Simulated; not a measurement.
**CHSi (doublet): from Hartree-Fock to the top rungs at distance Si1–C2 = 3.058 Å, cc-pVDZ**

How much of the correlation energy of CHSi (doublet) does each wave-function method recover here?

Computed with an electronic-structure code, Gaussian basis. Level: cc-pVDZ, core rule «outside noble gas», up to 6 orbitals frozen.

The runs, in order: UHF; CCSD(T) on natural orbitals of UHF; CCSD(T) on UHF; BCCD(T) on natural orbitals of UHF; CISD; CCSDT(Q) on natural orbitals of UHF; CCSDT(Q) on UHF; CASSCF and MRCISD+Q, 3 electrons in 3 orbitals; CASSCF and NEVPT2, 3 electrons in 3 orbitals; CASSCF and MRCISD+Q, 9 electrons in 9 orbitals; CASSCF and NEVPT2, 9 electrons in 9 orbitals.

26 further runs of the same task are left out: 6 for a known fault of the program, 3 for a mislabelled method, 12 that didn't finish, 5 set aside as unsound or not needed.

**1. What is computed**

The geometry derives from a PBE0/def2-TZVP stationary point (not a proven minimum). One bond is set to the value named and the two fragments are kept rigid.

3 atoms, charge 0, spin multiplicity 2.

Atoms are counted from 1 here; the program's logs count them from 0.

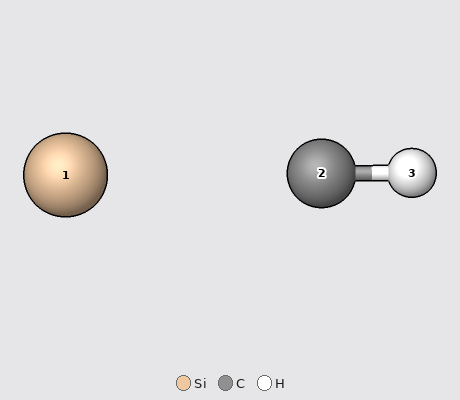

The geometry (silicon light orange, carbon grey, hydrogen white); atoms are numbered from 1 in the order of the file.

In the tables R marks a restricted open-shell determinant and U an unrestricted one; 'pair' is the active space of 3 electrons in 3 orbitals; 'valence' is the active space of 9 electrons in 9 orbitals; energies count from the table's Hartree-Fock row.

**2. UHF**

Input file in.yaml:

```yaml
crystal:
  periodic: [false, false, false]
  atoms:
    - {symbol: Si, position_ang: [0.000000, 0.000000, 2.398474]}
    - {symbol: C, position_ang: [0.000000, 0.000000, -0.659526]}
    - {symbol: H, position_ang: [0.000000, 0.000000, -1.738949]}
basis:
  gaussian: {orbitals: cc-pVDZ}
magnetization: {spin_polarized: true, initial_magnetization: 1}
hamiltonian: {xc: hf}
output: {orbitals: {seedname: orbitals}}
```

Started as:

```console
dft run in.yaml --threads 1 --pin off --events-out ev --progress --plain --max-ram 2393MiB
```

The program printed:

```text
Functional definition: HF
  name "HF"
  cite "Fock, Z. Phys. 61, 126 (1930) doi:10.1007/BF01340294"
  parent pbe
  exchange = exact_x
  correlation = 0
362 factors; integrals over basis functions are off by at most 7.8e-4 eV
mean field evaluation 1: about -8885.5585 eV, gradient 2.9e1 eV
mean field evaluation 2: about -8885.5591 eV, gradient 2.9e1 eV
mean field evaluation 4: about -8896.9544 eV, gradient 6.1e0 eV
mean field evaluation 8: about -8900.2570 eV, gradient 2.7e0 eV
mean field evaluation 16: about -8899.9129 eV, gradient 9.6e0 eV
mean field evaluation 32: about -8901.9596 eV, gradient 2.0e-3 eV
mean field evaluation 64: about -8901.6192 eV, gradient 8.6e-1 eV
mean field evaluation 96: about -8900.1885 eV, gradient 5.8e0 eV
mean field evaluation 128: about -8900.8135 eV, gradient 4.5e0 eV
mean field evaluation 160: about -8901.4098 eV, gradient 2.4e-4 eV
mean field evaluation 192: about -8901.7098 eV, gradient 6.0e-1 eV
mean field -8901.95964517 eV, -327.1409829952 hartree, gradient 8.4e-6 eV, S^2 2.556738; 9 other end points of the search recorded, 0 dependent functions left out
reference -8901.95964517 eV, -327.1409829952 hartree; 11, 10 occupied and 26, 27 virtual orbitals, 362 factors
Total energy: -8901.95964517 eV, -327.1409829952 hartree
```

Wall time 1.8 s (1 thread of Arm Neoverse N1, shared host).

From the report: ⟨S²⟩ of the determinant 2.557 (pure doublet: 0.75). The determinant is far from a pure spin state, so its energy mixes those of several spin states (harmless only where they are near-degenerate, as at dissociation).

**3. CCSD(T) on natural orbitals of UHF**

in.yaml, as its differences from that of step 2:

```diff
@@ -8,4 +8,4 @@
   gaussian: {orbitals: cc-pVDZ}
-magnetization: {spin_polarized: true, initial_magnetization: 1}
-hamiltonian: {xc: hf}
-output: {orbitals: {seedname: orbitals}}
+magnetization: {spin_polarized: false, initial_magnetization: 1}
+correlation: {method: ccsd_t, electrons: outside_noble_gas}
+output: {forces: true}
```

Launched as before.

The program printed, cut to the lines that bear on the results:

```text
Functional definition: HF
  name "HF"
  cite "Fock, Z. Phys. 61, 126 (1930) doi:10.1007/BF01340294"
  parent pbe
[...]
362 factors; integrals over basis functions are off by at most 7.8e-4 eV
[...]
mean field -8899.99619720 eV, -327.0688276132 hartree, gradient 1.5e-6 eV, S^2 0.750000; 15 other end points of the search recorded, 0 dependent functions left out
[...]
determinant -8899.99619720 eV, -327.0688276132 hartree, with singles and doubles -8905.35565113 eV, -327.2657839123 hartree
determinant -8899.82985237 eV, -327.0627145533 hartree, with singles and doubles -8905.07057596 eV, -327.2553075927 hartree
determinant -8898.68331748 eV, -327.0205801733 hartree, with singles and doubles -8905.17327111 eV, -327.2590815701 hartree
determinant -8898.68331748 eV, -327.0205801733 hartree, with singles and doubles -8905.17327099 eV, -327.2590815657 hartree
[...]
6 core orbitals not correlated: weight in the atoms' cores, before any rotation towards them, 1.000 or more for the frozen orbitals, at most 0.000 for the correlated occupied ones
reference -8897.96074810 eV, -326.9940262384 hartree; 5, 4 occupied and 26, 27 virtual orbitals, 362 factors
second order -6.25006004 eV of doubles, -0.61045574 eV of singles
cycle   1  -8.29651148 eV  change    2.1e-6 eV  update   1.3e-6
[...]
cycle   5  -8.29650799 eV  change    7.0e-7 eV  update   3.1e-7
perturbative correction -0.24978560 eV, -0.0091794513 hartree
WARN: the results are in doubt because among natural orbitals the method converges to other amplitudes
[...]
Total energy: -8906.50704169 eV, -327.3080967348 hartree
Atom 0 at     0.000000     0.000000     2.398474 Å, force     0.000000    -0.000000    -0.572263 eV/Å
Atom 1 at     0.000000     0.000000    -0.659526 Å, force    -0.000000     0.000000     2.447417 eV/Å
Atom 2 at     0.000000     0.000000    -1.738949 Å, force     0.000000    -0.000000    -1.875154 eV/Å
Dipole moment:     0.000000    -0.000000    -0.473684 e Å
In doubt: among natural orbitals the method converges to other amplitudes
```

Run time: 15 s. Hardware: 1 thread of Arm Neoverse N1, shared host.

From the report: correlation -8.5463 eV; T1 0.264; largest double amplitude 0.09. Mind the lines of doubt at the end of the log.

**4. CCSD(T) on UHF**

in.yaml, as its differences from that of step 3:

```diff
@@ -8,3 +8,3 @@
   gaussian: {orbitals: cc-pVDZ}
-magnetization: {spin_polarized: false, initial_magnetization: 1}
+magnetization: {spin_polarized: true, initial_magnetization: 1}
 correlation: {method: ccsd_t, electrons: outside_noble_gas}
```

Same command.

The program printed, cut to the lines that bear on the results:

```text
Functional definition: HF
  name "HF"
  cite "Fock, Z. Phys. 61, 126 (1930) doi:10.1007/BF01340294"
  parent pbe
[...]
362 factors; integrals over basis functions are off by at most 7.8e-4 eV
[...]
mean field -8901.95964517 eV, -327.1409829952 hartree, gradient 1.8e-6 eV, S^2 2.556738; 30 other end points of the search recorded, 0 dependent functions left out
determinant -8901.95964517 eV, -327.1409829952 hartree, with singles and doubles -8906.15612924 eV, -327.2952009401 hartree
determinant -8901.75780604 eV, -327.1335655437 hartree, with singles and doubles -8906.30066915 eV, -327.3005126839 hartree
determinant -8901.72152731 eV, -327.1322323253 hartree, with singles and doubles -8906.34320619 eV, -327.3020758911 hartree
determinant -8901.64172546 eV, -327.1292996611 hartree, with singles and doubles -8905.53064079 eV, -327.2722146635 hartree
[...]
6 core orbitals not correlated: weight in the atoms' cores, before any rotation towards them, 1.000 or more for the frozen orbitals, at most 0.000 for the correlated occupied ones
reference -8901.72152731 eV, -327.1322323253 hartree; 5, 4 occupied and 26, 27 virtual orbitals, 362 factors
second order -3.43453859 eV of doubles, -0.00000000 eV of singles
cycle   1  -4.62305528 eV  change   -1.9e-6 eV  update   5.9e-6
[...]
cycle   5  -4.62305260 eV  change    4.8e-7 eV  update   9.7e-7
perturbative correction -0.10033794 eV, -0.0036873515 hartree
[...]
Total energy: -8906.44491786 eV, -327.3058137263 hartree
Atom 0 at     0.000000     0.000000     2.398474 Å, force     0.000000     0.000000    -0.676961 eV/Å
Atom 1 at     0.000000     0.000000    -0.659526 Å, force     0.000000    -0.000000     2.533782 eV/Å
Atom 2 at     0.000000     0.000000    -1.738949 Å, force    -0.000000     0.000000    -1.856821 eV/Å
Dipole moment:    -0.000000     0.000000    -0.449641 e Å
```

Run time: 18 s. Hardware: 1 thread of Arm Neoverse N1, shared host.

From the report: ⟨S²⟩ of the determinant 1.764 (pure doublet: 0.75); correlation -4.7234 eV; T1 0.023; largest double amplitude 0.09. The determinant is far from a pure spin state, so its energy mixes those of several spin states (harmless only where they are near-degenerate, as at dissociation).

**5. BCCD(T) on natural orbitals of UHF**

in.yaml, as its differences from that of step 4:

```diff
@@ -8,4 +8,3 @@
   gaussian: {orbitals: cc-pVDZ}
-magnetization: {spin_polarized: true, initial_magnetization: 1}
-correlation: {method: ccsd_t, electrons: outside_noble_gas}
-output: {forces: true}
+magnetization: {spin_polarized: false, initial_magnetization: 1}
+correlation: {method: bccd_t, electrons: outside_noble_gas}
```

The command is unchanged.

The program printed, cut to the lines that bear on the results:

```text
Functional definition: HF
  name "HF"
  cite "Fock, Z. Phys. 61, 126 (1930) doi:10.1007/BF01340294"
  parent pbe
[...]
362 factors; integrals over basis functions are off by at most 7.8e-4 eV
[...]
mean field -8899.99619720 eV, -327.0688276132 hartree, gradient 1.5e-6 eV, S^2 0.750000; 15 other end points of the search recorded, 0 dependent functions left out
[...]
determinant -8899.99619720 eV, -327.0688276132 hartree, with singles and doubles -8905.35565113 eV, -327.2657839123 hartree
determinant -8899.82985237 eV, -327.0627145533 hartree, with singles and doubles -8905.07057596 eV, -327.2553075927 hartree
determinant -8898.68331748 eV, -327.0205801733 hartree, with singles and doubles -8905.17327111 eV, -327.2590815701 hartree
determinant -8898.68331748 eV, -327.0205801733 hartree, with singles and doubles -8905.17327099 eV, -327.2590815657 hartree
[...]
determinant -8897.96074810 eV, -326.9940262384 hartree, with singles and doubles -8905.55897169 eV, -327.2732558049 hartree
determinant -8897.96074810 eV, -326.9940262384 hartree, with singles and doubles -8906.25726171 eV, -327.2989174900 hartree
the reference fills the natural orbitals of an unrestricted determinant, so it is not stationary
unrestricted determinant -8901.95964517 eV, -327.1409829952 hartree, S^2 2.5567
6 core orbitals not correlated: weight in the atoms' cores, before any rotation towards them, 1.000 or more for the frozen orbitals, at most 0.000 for the correlated occupied ones
reference -8897.96074810 eV, -326.9940262384 hartree; 5, 4 occupied and 26, 27 virtual orbitals, 362 factors
second order -6.25006004 eV of doubles, -0.61045574 eV of singles
cycle   1  -8.78569794 eV  change   -4.9e-1 eV  update   9.7e-2
[...]
cycle  22  -8.37485353 eV  change   -2.5e-7 eV  update   1.7e-6
perturbative correction -0.10842496 eV, -0.0039845438 hartree
WARN: these amplitudes may be one of several solutions (largest doubles amplitude 0.08, level shift 6.54 eV)
Total energy: -8906.44402660 eV, -327.3057809729 hartree
```

Run time: 14 s. Hardware: 1 thread of Arm Neoverse N1, shared host.

From the report: correlation -8.4833 eV; largest double amplitude 0.08. The report flags that the cluster equations may have other roots.

**6. CISD**

in.yaml, as its differences from that of step 5:

```diff
@@ -9,2 +9,2 @@
 magnetization: {spin_polarized: false, initial_magnetization: 1}
-correlation: {method: bccd_t, electrons: outside_noble_gas}
+correlation: {active_space: {ras: {orbitals: [4, 1, 26], electrons: 9, max_holes: 2, max_particles: 2}, fixed_orbitals: true}}
```

Same command.

The program printed, cut to the lines that bear on the results:

```text
Functional definition: HF
  name "HF"
  cite "Fock, Z. Phys. 61, 126 (1930) doi:10.1007/BF01340294"
  parent pbe
[...]
362 factors; integrals over basis functions are off by at most 7.8e-4 eV
[...]
mean field -8899.99619720 eV, -327.0688276132 hartree, gradient 1.5e-6 eV, S^2 0.750000; 14 other end points of the search recorded, 0 dependent functions left out
reference -8899.99619720 eV, -327.0688276132 hartree; 11, 10 occupied and 26, 27 virtual orbitals, 362 factors
state -8904.79715895 eV, -327.2452597031 hartree
Total energy: -8904.79715895 eV, -327.2452597031 hartree
```

It took 3.3 s on 1 thread of Arm Neoverse N1, shared host.

From the report: 8,097 determinants.

**7. CCSDT(Q) on natural orbitals of UHF**

in.yaml, as its differences from that of step 6:

```diff
@@ -9,2 +9,2 @@
 magnetization: {spin_polarized: false, initial_magnetization: 1}
-correlation: {active_space: {ras: {orbitals: [4, 1, 26], electrons: 9, max_holes: 2, max_particles: 2}, fixed_orbitals: true}}
+correlation: {method: ccsdt_q, electrons: outside_noble_gas}
```

The command is unchanged.

The program printed, cut to the lines that bear on the results:

```text
Functional definition: HF
  name "HF"
  cite "Fock, Z. Phys. 61, 126 (1930) doi:10.1007/BF01340294"
  parent pbe
[...]
657 factors; integrals over basis functions are off by at most 2.0e-7 eV
[...]
mean field -8899.99623834 eV, -327.0688291249 hartree, gradient 1.6e-6 eV, S^2 0.750000; 15 other end points of the search recorded, 0 dependent functions left out
[...]
determinant -8899.99623834 eV, -327.0688291249 hartree, with singles and doubles -8905.35570426 eV, -327.2657858646 hartree
determinant -8899.82989814 eV, -327.0627162353 hartree, with singles and doubles -8905.07062488 eV, -327.2553093907 hartree
determinant -8898.68333036 eV, -327.0205806465 hartree, with singles and doubles -8905.17328749 eV, -327.2590821720 hartree
determinant -8898.68333036 eV, -327.0205806465 hartree, with singles and doubles -8905.17328711 eV, -327.2590821580 hartree
[...]
determinant -8897.96076804 eV, -326.9940269712 hartree, with singles and doubles -8905.55900272 eV, -327.2732569453 hartree
determinant -8897.96076804 eV, -326.9940269712 hartree, with singles and doubles -8906.25731868 eV, -327.2989195836 hartree
the reference fills the natural orbitals of an unrestricted determinant, so it is not stationary
unrestricted determinant -8901.95966043 eV, -327.1409835560 hartree, S^2 2.5567
6 core orbitals not correlated: weight in the atoms' cores, before any rotation towards them, 1.000 or more for the frozen orbitals, at most 0.000 for the correlated occupied ones
reference -8897.96076804 eV, -326.9940269712 hartree; 5, 4 occupied and 26, 27 virtual orbitals, 657 factors
second order -6.25010583 eV of doubles, -0.61045675 eV of singles
cycle   1  -8.29654489 eV  change    5.8e-6 eV  update   4.0e-2
[...]
cycle  80  -8.52298935 eV  change    1.7e-7 eV  update   1.5e-7
perturbative correction -0.06122762 eV, -0.0022500735 hartree
WARN: these amplitudes may be one of several solutions (largest doubles amplitude 0.47, level shift 6.54 eV)
Total energy: -8906.54498502 eV, -327.3094911263 hartree
```

It took 93 s on 1 thread of Arm Neoverse N1, shared host; peak memory 0.29 GiB.

From the report: correlation -8.5842 eV; T1 0.172; largest double amplitude 0.47. The report flags that the cluster equations may have other roots.

**8. CCSDT(Q) on UHF**

in.yaml, as its differences from that of step 7:

```diff
@@ -8,3 +8,3 @@
   gaussian: {orbitals: cc-pVDZ}
-magnetization: {spin_polarized: false, initial_magnetization: 1}
+magnetization: {spin_polarized: true, initial_magnetization: 1}
 correlation: {method: ccsdt_q, electrons: outside_noble_gas}
```

Same command.

The program printed, cut to the lines that bear on the results:

```text
Functional definition: HF
  name "HF"
  cite "Fock, Z. Phys. 61, 126 (1930) doi:10.1007/BF01340294"
  parent pbe
[...]
657 factors; integrals over basis functions are off by at most 2.0e-7 eV
[...]
mean field -8901.95966043 eV, -327.1409835560 hartree, gradient 1.9e-6 eV, S^2 2.556738; 30 other end points of the search recorded, 0 dependent functions left out
determinant -8901.95966043 eV, -327.1409835560 hartree, with singles and doubles -8906.15614493 eV, -327.2952015168 hartree
determinant -8901.75783246 eV, -327.1335665148 hartree, with singles and doubles -8906.30069838 eV, -327.3005137580 hartree
determinant -8901.72155076 eV, -327.1322331870 hartree, with singles and doubles -8906.34323714 eV, -327.3020770286 hartree
determinant -8901.64174348 eV, -327.1293003235 hartree, with singles and doubles -8905.53065590 eV, -327.2722152190 hartree
[...]
determinant -8901.36916491 eV, -327.1192832457 hartree, with singles and doubles -8905.93019571 eV, -327.2868980362 hartree
determinant -8901.33247764 eV, -327.1179350136 hartree, with singles and doubles -8905.94113922 eV, -327.2873002028 hartree
determinant -8900.56111436 eV, -327.0895879357 hartree, with singles and doubles -8905.96971445 eV, -327.2883503228 hartree
6 core orbitals not correlated: weight in the atoms' cores, before any rotation towards them, 1.000 or more for the frozen orbitals, at most 0.000 for the correlated occupied ones
reference -8901.72155076 eV, -327.1322331870 hartree; 5, 4 occupied and 26, 27 virtual orbitals, 657 factors
second order -3.43455301 eV of doubles, -0.00000000 eV of singles
cycle   1  -4.22723594 eV  change   -7.9e-1 eV  update   7.9e-2
[...]
cycle  69  -4.79114418 eV  change    3.4e-7 eV  update   1.0e-6
perturbative correction -0.01815669 eV, -0.0006672461 hartree
Total energy: -8906.53085164 eV, -327.3089717343 hartree
```

Run time: 45 s. Hardware: 1 thread of Arm Neoverse N1, shared host.

From the report: ⟨S²⟩ of the determinant 1.764 (pure doublet: 0.75); correlation -4.8093 eV; T1 0.046; largest double amplitude 0.15. The determinant is far from a pure spin state, so its energy mixes those of several spin states (harmless only where they are near-degenerate, as at dissociation).

**9. CASSCF and MRCISD+Q, 3 electrons in 3 orbitals**

in.yaml, as its differences from that of step 8:

```diff
@@ -8,3 +8,3 @@
   gaussian: {orbitals: cc-pVDZ}
-magnetization: {spin_polarized: true, initial_magnetization: 1}
-correlation: {method: ccsdt_q, electrons: outside_noble_gas}
+magnetization: {spin_polarized: false, initial_magnetization: 1}
+correlation: {method: fic_mrcisd_q, electrons: outside_noble_gas, active_space: {window: {electrons: 3, orbitals: 3}}}
```

Same command.

The program printed, cut to the lines that bear on the results:

```text
Functional definition: HF
  name "HF"
  cite "Fock, Z. Phys. 61, 126 (1930) doi:10.1007/BF01340294"
  parent pbe
[...]
362 factors; integrals over basis functions are off by at most 7.8e-4 eV
[...]
mean field -8899.99619720 eV, -327.0688276132 hartree, gradient 1.5e-6 eV, S^2 0.750000; 14 other end points of the search recorded, 0 dependent functions left out
reference -8899.99619720 eV, -327.0688276132 hartree; 11, 10 occupied and 26, 27 virtual orbitals, 362 factors
state -8901.52172678 eV, -327.1248897912 hartree
contracted CI cycle   1: correlation 0.00000000 eV, 0.0000000000 hartree, residual 1.54e1 eV
contracted CI cycle   2: correlation -4.36818523 eV, -0.1605278462 hartree, residual 2.13e0 eV
contracted CI cycle   3: correlation -4.47837149 eV, -0.1645771168 hartree, residual 6.62e-1 eV
contracted CI cycle   4: correlation -4.48945926 eV, -0.1649845848 hartree, residual 2.50e-1 eV
contracted CI cycle   5: correlation -4.49117592 eV, -0.1650476706 hartree, residual 1.02e-1 eV
contracted CI cycle   6: correlation -4.49149379 eV, -0.1650593522 hartree, residual 5.75e-2 eV
contracted CI cycle   7: correlation -4.49160118 eV, -0.1650632989 hartree, residual 2.78e-2 eV
contracted CI cycle   8: correlation -4.49162376 eV, -0.1650641285 hartree, residual 1.24e-2 eV
contracted CI cycle   9: correlation -4.49162809 eV, -0.1650642878 hartree, residual 5.76e-3 eV
contracted CI cycle  10: correlation -4.49162907 eV, -0.1650643237 hartree, residual 2.60e-3 eV
contracted CI cycle  11: correlation -4.49162923 eV, -0.1650643296 hartree, residual 9.44e-4 eV
state -8901.52172678 eV, -327.1248897912 hartree; corrected -8906.51850178 eV, -327.3085178855 hartree
Total energy: -8906.51850178 eV, -327.3085178855 hartree
```

Wall time 2.3 s (1 thread of Arm Neoverse N1, shared host).

From the report: 5 determinants; active occupations 1.17, 1.00, 0.83.

**10. CASSCF and NEVPT2, 3 electrons in 3 orbitals**

in.yaml, as its differences from that of step 9:

```diff
@@ -9,2 +9,2 @@
 magnetization: {spin_polarized: false, initial_magnetization: 1}
-correlation: {method: fic_mrcisd_q, electrons: outside_noble_gas, active_space: {window: {electrons: 3, orbitals: 3}}}
+correlation: {method: sc_nevpt2, electrons: outside_noble_gas, active_space: {window: {electrons: 3, orbitals: 3}}}
```

The command is unchanged.

The program printed, cut to the lines that bear on the results:

```text
Functional definition: HF
  name "HF"
  cite "Fock, Z. Phys. 61, 126 (1930) doi:10.1007/BF01340294"
  parent pbe
[...]
362 factors; integrals over basis functions are off by at most 7.8e-4 eV
[...]
mean field -8899.99619720 eV, -327.0688276132 hartree, gradient 1.5e-6 eV, S^2 0.750000; 14 other end points of the search recorded, 0 dependent functions left out
reference -8899.99619720 eV, -327.0688276132 hartree; 11, 10 occupied and 26, 27 virtual orbitals, 362 factors
state -8901.52172678 eV, -327.1248897912 hartree
state -8901.52172678 eV, -327.1248897912 hartree; corrected -8905.23113049 eV, -327.2612078632 hartree
Total energy: -8905.23113049 eV, -327.2612078632 hartree
```

It took 2.1 s on 1 thread of Arm Neoverse N1, shared host.

From the report: 5 determinants; active occupations 1.17, 1.00, 0.83.

(Continued in part 2 of 2.)
